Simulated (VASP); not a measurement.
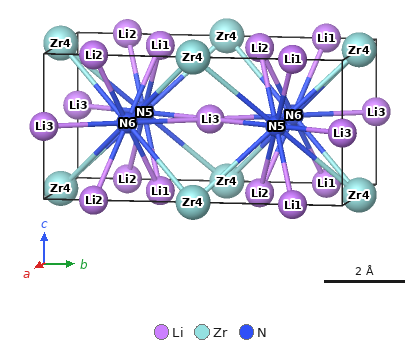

Figure 1. The structure as given in the input (ball-and-stick view of the cell 2 times as large as that of the calculation, set on its symmetry axes, seen slightly off an axis; atoms are numbered from 1 in the order of the input).

Geometry relaxation, with input and output: Li3ZrN2 (part 1 of 4)

- system: Li3ZrN2 (Cmmm, 6 atoms in the cell)
- method: Kohn-Sham DFT of a periodic cell, PBE, VASP PAW PBE potentials, recommended, no spin polarisation (VASP 6.6.1)

The structure was made by swapping elements on the sites of another compound; it need not be a known phase.

INCAR:
```
ALGO     = Fast           # electronic algorithm
EDIFF    = 1E-4           # SCF threshold, eV
EDIFFG   = -0.08          # ionic threshold
ENCUT    = 520            # plane-wave cutoff, eV
GGA      = PE             # functional
IBRION   = 2              # ionic algorithm
ISIF     = 3              # what is computed and relaxed
ISMEAR   = 0              # smearing method
LASPH    = True           # aspherical terms in the spheres
LCHARG   = False          # write CHGCAR
LREAL    = False          # projectors in reciprocal space
LWAVE    = False          # write WAVECAR
NELM     = 60             # most SCF steps
NSW      = 24             # ionic steps
PREC     = Normal         # precision mode
SIGMA    = 0.15           # smearing width, eV
```

KPOINTS:
```
k-points
0
Gamma
  4 4 4
```

POSCAR:
```
Li3ZrN2
1.0
    2.3022342300     -3.8204168400      0.0000000000
    2.3022342300      3.8204168400      0.0000000000
    0.0000000000      0.0000000000      3.6812358700
Li Zr N
3 1 2
Direct
    0.1665857500      0.8334142500      0.0000000000
    0.8334142500      0.1665857500      0.0000000000
    0.0000000000      0.0000000000      0.5000000000
    0.5000000000      0.5000000000      0.0000000000
    0.0000000000      0.5000000000      0.5000000000
    0.5000000000      0.0000000000      0.5000000000
```

Machine: 1 thread of Intel Xeon (Granite Rapids), 176 GiB of memory available, shared host.

Launch command:
```bash
cat potpaw_PBE.64/Li_sv/POTCAR potpaw_PBE.64/Zr_sv/POTCAR potpaw_PBE.64/N/POTCAR > POTCAR
mpirun -np 1 vasp_std > vasp.out
```

OSZICAR:
```
N       E                     dE             d eps       ncg     rms          rms(c)
DAV:   1     0.247158490627E+03    0.24716E+03   -0.15668E+04   798   0.171E+03
DAV:   2    -0.331394226680E+01   -0.25047E+03   -0.24178E+03   930   0.442E+02
DAV:   3    -0.328341659425E+02   -0.29520E+02   -0.28632E+02  1494   0.107E+02
DAV:   4    -0.344240383586E+02   -0.15899E+01   -0.15786E+01  1132   0.294E+01
DAV:   5    -0.345124839975E+02   -0.88446E-01   -0.88390E-01  1270   0.527E+00    0.139E+01
RMM:   6    -0.309287835423E+02    0.35837E+01   -0.46616E+01  1001   0.269E+01    0.124E+01
RMM:   7    -0.281814545791E+02    0.27473E+01   -0.54314E+00   932   0.142E+01    0.409E+00
RMM:   8    -0.283459975627E+02   -0.16454E+00   -0.56305E+00   980   0.121E+01    0.282E+00
RMM:   9    -0.281847976466E+02    0.16120E+00   -0.75880E-01   970   0.647E+00    0.968E-01
RMM:  10    -0.282002723396E+02   -0.15475E-01   -0.33484E-01  1106   0.293E+00    0.456E-01
RMM:  11    -0.282121683070E+02   -0.11896E-01   -0.15490E-01  1125   0.230E+00    0.229E-01
RMM:  12    -0.282230645594E+02   -0.10896E-01   -0.12537E-01  1134   0.174E+00    0.620E-02
RMM:  13    -0.282295098618E+02   -0.64453E-02   -0.72613E-02  1120   0.143E+00    0.588E-02
RMM:  14    -0.282367032722E+02   -0.71934E-02   -0.79323E-02  1031   0.128E+00    0.374E-02
RMM:  15    -0.282412814528E+02   -0.45782E-02   -0.52332E-02  1030   0.120E+00    0.532E-02
RMM:  16    -0.282472509826E+02   -0.59695E-02   -0.66243E-02   933   0.112E+00    0.208E-02
RMM:  17    -0.282505049373E+02   -0.32540E-02   -0.38663E-02   875   0.105E+00    0.321E-02
RMM:  18    -0.282549815913E+02   -0.44767E-02   -0.50583E-02   853   0.100E+00    0.516E-02
RMM:  19    -0.282577981657E+02   -0.28166E-02   -0.34092E-02   833   0.966E-01    0.437E-02
RMM:  20    -0.282617053390E+02   -0.39072E-02   -0.44570E-02   844   0.928E-01    0.462E-02
RMM:  21    -0.282646883065E+02   -0.29830E-02   -0.34435E-02   746   0.894E-01    0.513E-02
RMM:  22    -0.282677955680E+02   -0.31073E-02   -0.36343E-02   735   0.865E-01    0.661E-02
RMM:  23    -0.282697388303E+02   -0.19433E-02   -0.24417E-02   664   0.841E-01    0.733E-02
RMM:  24    -0.282723445732E+02   -0.26057E-02   -0.31023E-02   677   0.820E-01    0.866E-02
RMM:  25    -0.282740451909E+02   -0.17006E-02   -0.21779E-02   646   0.799E-01    0.942E-02
RMM:  26    -0.282762548934E+02   -0.22097E-02   -0.26790E-02   651   0.778E-01    0.107E-01
RMM:  27    -0.282776889282E+02   -0.14340E-02   -0.18970E-02   657   0.761E-01    0.114E-01
RMM:  28    -0.282795730549E+02   -0.18841E-02   -0.23275E-02   638   0.743E-01    0.127E-01
RMM:  29    -0.282807906337E+02   -0.12176E-02   -0.16674E-02   656   0.727E-01    0.134E-01
RMM:  30    -0.282823472368E+02   -0.15566E-02   -0.19923E-02   611   0.710E-01    0.145E-01
RMM:  31    -0.282833898721E+02   -0.10426E-02   -0.14768E-02   644   0.697E-01    0.152E-01
RMM:  32    -0.282846351205E+02   -0.12452E-02   -0.16830E-02   649   0.681E-01    0.162E-01
RMM:  33    -0.282854369922E+02   -0.80187E-03   -0.12252E-02   620   0.666E-01    0.168E-01
RMM:  34    -0.282863963312E+02   -0.95934E-03   -0.13914E-02   632   0.653E-01    0.176E-01
RMM:  35    -0.282871095532E+02   -0.71322E-03   -0.11258E-02   623   0.642E-01    0.182E-01
RMM:  36    -0.282878389438E+02   -0.72939E-03   -0.11455E-02   609   0.628E-01    0.190E-01
RMM:  37    -0.282883124870E+02   -0.47354E-03   -0.88016E-03   617   0.616E-01    0.195E-01
RMM:  38    -0.282888658422E+02   -0.55336E-03   -0.95631E-03   617   0.606E-01    0.202E-01
RMM:  39    -0.282892145955E+02   -0.34875E-03   -0.75444E-03   611   0.597E-01    0.207E-01
RMM:  40    -0.282896093296E+02   -0.39473E-03   -0.80845E-03   601   0.586E-01    0.213E-01
RMM:  41    -0.282898843582E+02   -0.27503E-03   -0.68512E-03   624   0.579E-01    0.217E-01
RMM:  42    -0.282901651899E+02   -0.28083E-03   -0.68442E-03   612   0.570E-01    0.223E-01
RMM:  43    -0.282903633844E+02   -0.19819E-03   -0.58738E-03   623   0.563E-01    0.228E-01
RMM:  44    -0.282905621554E+02   -0.19877E-03   -0.62895E-03   617   0.554E-01    0.233E-01
RMM:  45    -0.282906693743E+02   -0.10722E-03   -0.52715E-03   589   0.546E-01    0.236E-01
RMM:  46    -0.282907456832E+02   -0.76309E-04   -0.50181E-03   614   0.538E-01    0.240E-01
RMM:  47    -0.282907674904E+02   -0.21807E-04   -0.45150E-03   607   0.531E-01    0.242E-01
RMM:  48    -0.282907699278E+02   -0.24374E-05   -0.44744E-03   598   0.524E-01    0.246E-01
RMM:  49    -0.282907807257E+02   -0.10798E-04   -0.44912E-03   590   0.518E-01    0.249E-01
RMM:  50    -0.282906723732E+02    0.10835E-03   -0.34900E-03   616   0.512E-01    0.251E-01
RMM:  51    -0.282906117337E+02    0.60640E-04   -0.38761E-03   626   0.506E-01    0.255E-01
RMM:  52    -0.282904391337E+02    0.17260E-03   -0.29024E-03   600   0.498E-01    0.258E-01
RMM:  53    -0.282903446012E+02    0.94533E-04   -0.37331E-03   604   0.494E-01    0.262E-01
RMM:  54    -0.282900987759E+02    0.24583E-03   -0.23726E-03   585   0.487E-01    0.264E-01
RMM:  55    -0.282898973760E+02    0.20140E-03   -0.28822E-03   568   0.482E-01    0.266E-01
RMM:  56    -0.282895367079E+02    0.36067E-03   -0.19047E-03   599   0.477E-01    0.266E-01
RMM:  57    -0.282892592523E+02    0.27746E-03   -0.23840E-03   575   0.475E-01    0.268E-01
RMM:  58    -0.282888734375E+02    0.38581E-03   -0.15231E-03   573   0.470E-01    0.270E-01
RMM:  59    -0.282885725693E+02    0.30087E-03   -0.21389E-03   588   0.467E-01    0.271E-01
RMM:  60    -0.282880810348E+02    0.49153E-03   -0.94232E-04   567   0.463E-01
   1 F= -.28288081E+02 E0= -.28269695E+02  d E =-.282881E+02
       N       E                     dE             d eps       ncg     rms          rms(c)
DAV:   1    -0.315421258979E+02   -0.32536E+01   -0.17392E+02   798   0.130E+02    0.115E+01
RMM:   2    -0.298767240388E+02    0.16654E+01   -0.38408E+00   919   0.181E+01    0.509E+00
RMM:   3    -0.295491996401E+02    0.32752E+00   -0.25653E+00   988   0.125E+01    0.327E+00
RMM:   4    -0.294885819416E+02    0.60618E-01   -0.75063E-01  1085   0.665E+00    0.163E+00
RMM:   5    -0.295172910478E+02   -0.28709E-01   -0.25782E-01  1176   0.355E+00    0.825E-01
RMM:   6    -0.295266236745E+02   -0.93326E-02   -0.12151E-01  1179   0.233E+00    0.364E-01
RMM:   7    -0.295324929237E+02   -0.58692E-02   -0.84844E-02  1211   0.179E+00    0.163E-01
RMM:   8    -0.295375072631E+02   -0.50143E-02   -0.60656E-02  1103   0.150E+00    0.691E-02
RMM:   9    -0.295421269669E+02   -0.46197E-02   -0.56815E-02  1027   0.134E+00    0.799E-02
RMM:  10    -0.295442292317E+02   -0.21023E-02   -0.31127E-02   916   0.121E+00    0.870E-02
RMM:  11    -0.295467047966E+02   -0.24756E-02   -0.34670E-02   839   0.114E+00    0.931E-02
RMM:  12    -0.295479492111E+02   -0.12444E-02   -0.22017E-02   806   0.109E+00    0.104E-01
RMM:  13    -0.295496324807E+02   -0.16833E-02   -0.26475E-02   793   0.105E+00    0.118E-01
RMM:  14    -0.295504309277E+02   -0.79845E-03   -0.16673E-02   807   0.102E+00    0.161E-01
RMM:  15    -0.295514966169E+02   -0.10657E-02   -0.18844E-02   824   0.988E-01    0.200E-01
RMM:  16    -0.295515845622E+02   -0.87945E-04   -0.10667E-02   703   0.953E-01    0.207E-01
RMM:  17    -0.295519360248E+02   -0.35146E-03   -0.13848E-02   628   0.930E-01    0.212E-01
RMM:  18    -0.295515214015E+02    0.41462E-03   -0.69009E-03   667   0.912E-01    0.206E-01
RMM:  19    -0.295514073569E+02    0.11404E-03   -0.97814E-03   634   0.892E-01    0.208E-01
RMM:  20    -0.295506661654E+02    0.74119E-03   -0.36533E-03   599   0.874E-01    0.210E-01
RMM:  21    -0.295500264250E+02    0.63974E-03   -0.60008E-03   749   0.864E-01    0.203E-01
RMM:  22    -0.295488849587E+02    0.11415E-02   -0.60338E-04   610   0.846E-01    0.203E-01
RMM:  23    -0.295479518862E+02    0.93307E-03   -0.39158E-03   735   0.834E-01    0.197E-01
RMM:  24    -0.295464434092E+02    0.15085E-02    0.22205E-03   599   0.814E-01    0.198E-01
RMM:  25    -0.295449586613E+02    0.14847E-02    0.12950E-03   576   0.802E-01    0.201E-01
RMM:  26    -0.295431384213E+02    0.18202E-02    0.40804E-03   563   0.791E-01    0.206E-01
RMM:  27    -0.295411302192E+02    0.20082E-02    0.51040E-03   576   0.780E-01    0.209E-01
RMM:  28    -0.295386015830E+02    0.25286E-02    0.96108E-03   559   0.770E-01    0.210E-01
RMM:  29    -0.295359932622E+02    0.26083E-02    0.91265E-03   585   0.765E-01    0.210E-01
RMM:  30    -0.295328647464E+02    0.31285E-02    0.13753E-02   570   0.759E-01    0.212E-01
RMM:  31    -0.295296008649E+02    0.32639E-02    0.13618E-02   589   0.754E-01    0.212E-01
RMM:  32    -0.295257067891E+02    0.38941E-02    0.18685E-02   650   0.750E-01    0.208E-01
RMM:  33    -0.295216982654E+02    0.40085E-02    0.18841E-02   557   0.744E-01    0.212E-01
RMM:  34    -0.295169921912E+02    0.47061E-02    0.24165E-02   569   0.739E-01    0.213E-01
RMM:  35    -0.295120244388E+02    0.49678E-02    0.25397E-02   558   0.735E-01    0.216E-01
RMM:  36    -0.295062206879E+02    0.58038E-02    0.31730E-02   579   0.732E-01    0.214E-01
RMM:  37    -0.295001629557E+02    0.60577E-02    0.32911E-02   547   0.732E-01    0.218E-01
RMM:  38    -0.294931944001E+02    0.69686E-02    0.40056E-02   563   0.733E-01    0.222E-01
RMM:  39    -0.294857273145E+02    0.74671E-02    0.42645E-02   555   0.733E-01    0.224E-01
RMM:  40    -0.294772599674E+02    0.84673E-02    0.50382E-02   547   0.736E-01    0.225E-01
RMM:  41    -0.294682219467E+02    0.90380E-02    0.53534E-02   571   0.740E-01    0.226E-01
RMM:  42    -0.294581456450E+02    0.10076E-01    0.61852E-02   597   0.745E-01    0.231E-01
RMM:  43    -0.294475436616E+02    0.10602E-01    0.64066E-02   547   0.746E-01    0.233E-01
RMM:  44    -0.294356926966E+02    0.11851E-01    0.74052E-02   548   0.751E-01    0.234E-01
RMM:  45    -0.294233522272E+02    0.12340E-01    0.76586E-02   546   0.756E-01    0.239E-01
RMM:  46    -0.294100074340E+02    0.13345E-01    0.84150E-02   561   0.762E-01    0.243E-01
RMM:  47    -0.293961891722E+02    0.13818E-01    0.85348E-02   620   0.771E-01    0.237E-01
RMM:  48    -0.293818209551E+02    0.14368E-01    0.89843E-02   538   0.775E-01    0.244E-01
RMM:  49    -0.293672738781E+02    0.14547E-01    0.89047E-02   547   0.783E-01    0.247E-01
RMM:  50    -0.293524750568E+02    0.14799E-01    0.89915E-02   554   0.790E-01    0.253E-01
RMM:  51    -0.293378783748E+02    0.14597E-01    0.86171E-02   539   0.797E-01    0.255E-01
RMM:  52    -0.293275644542E+02    0.10314E-01    0.78994E-02   604   0.802E-01    0.265E-01
RMM:  53    -0.293225838751E+02    0.49806E-02    0.26494E-02   603   0.676E-01    0.272E-01
RMM:  54    -0.293176073477E+02    0.49765E-02    0.20253E-02   566   0.655E-01    0.271E-01
RMM:  55    -0.293122020566E+02    0.54053E-02    0.22876E-02   596   0.658E-01    0.270E-01
RMM:  56    -0.293065488982E+02    0.56532E-02    0.23784E-02   594   0.661E-01    0.271E-01
RMM:  57    -0.292998670848E+02    0.66818E-02    0.26771E-02   792   0.710E-01    0.230E-01
RMM:  58    -0.292929211592E+02    0.69459E-02    0.28288E-02   916   0.735E-01    0.203E-01
RMM:  59    -0.292855858324E+02    0.73353E-02    0.31626E-02   794   0.713E-01    0.192E-01
RMM:  60    -0.292780235364E+02    0.75623E-02    0.34125E-02   718   0.691E-01
   2 F= -.29278024E+02 E0= -.29256129E+02  d E =-.989943E+00
       N       E                     dE             d eps       ncg     rms          rms(c)
DAV:   1    -0.336392798145E+02   -0.43537E+01   -0.45604E+02   801   0.220E+02    0.202E+01
RMM:   2    -0.301596998190E+02    0.34796E+01   -0.11371E+01   908   0.318E+01    0.882E+00
RMM:   3    -0.290775561637E+02    0.10821E+01   -0.53964E+00   970   0.205E+01    0.420E+00
RMM:   4    -0.292344454804E+02   -0.15689E+00   -0.15419E+00  1105   0.101E+01    0.198E+00
RMM:   5    -0.292725796090E+02   -0.38134E-01   -0.49985E-01  1147   0.552E+00    0.629E-01
RMM:   6    -0.292947166630E+02   -0.22137E-01   -0.23558E-01  1217   0.365E+00    0.383E-01
RMM:   7    -0.293062418569E+02   -0.11525E-01   -0.15071E-01  1239   0.285E+00    0.217E-01
RMM:   8    -0.293109485097E+02   -0.47067E-02   -0.86990E-02  1180   0.247E+00    0.339E-02
RMM:   9    -0.293153960400E+02   -0.44475E-02   -0.83755E-02  1052   0.221E+00    0.491E-02
RMM:  10    -0.293160269732E+02   -0.63093E-03   -0.45348E-02   945   0.208E+00    0.588E-02
RMM:  11    -0.293176804212E+02   -0.16534E-02   -0.56594E-02   923   0.198E+00    0.101E-01
RMM:  12    -0.293159830370E+02    0.16974E-02   -0.23625E-02   853   0.191E+00    0.115E-01
RMM:  13    -0.293157113232E+02    0.27171E-03   -0.39455E-02   838   0.184E+00    0.131E-01
RMM:  14    -0.293120726913E+02    0.36386E-02   -0.66081E-03   856   0.181E+00    0.155E-01
RMM:  15    -0.293101644460E+02    0.19082E-02   -0.26426E-02   903   0.176E+00    0.178E-01
RMM:  16    -0.293045727209E+02    0.55917E-02    0.91647E-03   752   0.172E+00    0.175E-01
RMM:  17    -0.293008686551E+02    0.37041E-02   -0.12007E-02   714   0.167E+00    0.169E-01
RMM:  18    -0.292933398849E+02    0.75288E-02    0.24631E-02   672   0.166E+00    0.183E-01
RMM:  19    -0.292875765774E+02    0.57633E-02    0.37662E-03   623   0.162E+00    0.180E-01
RMM:  20    -0.292776652198E+02    0.99114E-02    0.42918E-02   602   0.162E+00    0.194E-01
RMM:  21    -0.292695292803E+02    0.81359E-02    0.21259E-02   595   0.159E+00    0.191E-01
RMM:  22    -0.292569614229E+02    0.12568E-01    0.62417E-02   627   0.159E+00    0.197E-01
RMM:  23    -0.292460634612E+02    0.10898E-01    0.41103E-02   626   0.157E+00    0.194E-01
RMM:  24    -0.292303521918E+02    0.15711E-01    0.85355E-02   615   0.158E+00    0.203E-01
RMM:  25    -0.292160434300E+02    0.14309E-01    0.65407E-02   587   0.156E+00    0.203E-01
RMM:  26    -0.291963432188E+02    0.19700E-01    0.11355E-01   734   0.158E+00    0.200E-01
RMM:  27    -0.291777922087E+02    0.18551E-01    0.95730E-02   731   0.156E+00    0.197E-01
RMM:  28    -0.291534361276E+02    0.24356E-01    0.14820E-01   575   0.157E+00    0.211E-01
RMM:  29    -0.291295359566E+02    0.23900E-01    0.13396E-01   744   0.158E+00    0.196E-01
RMM:  30    -0.290992545450E+02    0.30281E-01    0.19117E-01   770   0.159E+00    0.203E-01
RMM:  31    -0.290689533755E+02    0.30301E-01    0.18261E-01   616   0.159E+00    0.222E-01
RMM:  32    -0.290316286739E+02    0.37325E-01    0.24367E-01   570   0.161E+00    0.246E-01
RMM:  33    -0.289934193272E+02    0.38209E-01    0.24109E-01   638   0.162E+00    0.262E-01
RMM:  34    -0.289478663713E+02    0.45553E-01    0.30493E-01   590   0.165E+00    0.295E-01
RMM:  35    -0.289009003971E+02    0.46966E-01    0.30675E-01   574   0.167E+00    0.324E-01
RMM:  36    -0.288466058829E+02    0.54295E-01    0.36954E-01   551   0.170E+00    0.366E-01
RMM:  37    -0.287909838043E+02    0.55622E-01    0.37022E-01   581   0.173E+00    0.406E-01
RMM:  38    -0.287288629537E+02    0.62121E-01    0.42499E-01   574   0.177E+00    0.456E-01
RMM:  39    -0.286667332373E+02    0.62130E-01    0.41364E-01   566   0.180E+00    0.503E-01
RMM:  40    -0.286060975551E+02    0.60636E-01    0.39048E-01   626   0.195E+00    0.551E-01
RMM:  41    -0.285379537300E+02    0.68144E-01    0.45493E-01   548   0.197E+00    0.604E-01
RMM:  42    -0.284719437031E+02    0.66010E-01    0.42531E-01   602   0.198E+00    0.653E-01
```

The PBE cell relaxation behind this (6 atoms in its input) took 2.4 min on one MPI rank of Intel Xeon 6975P-C (Granite Rapids). The machine was shared with other jobs.
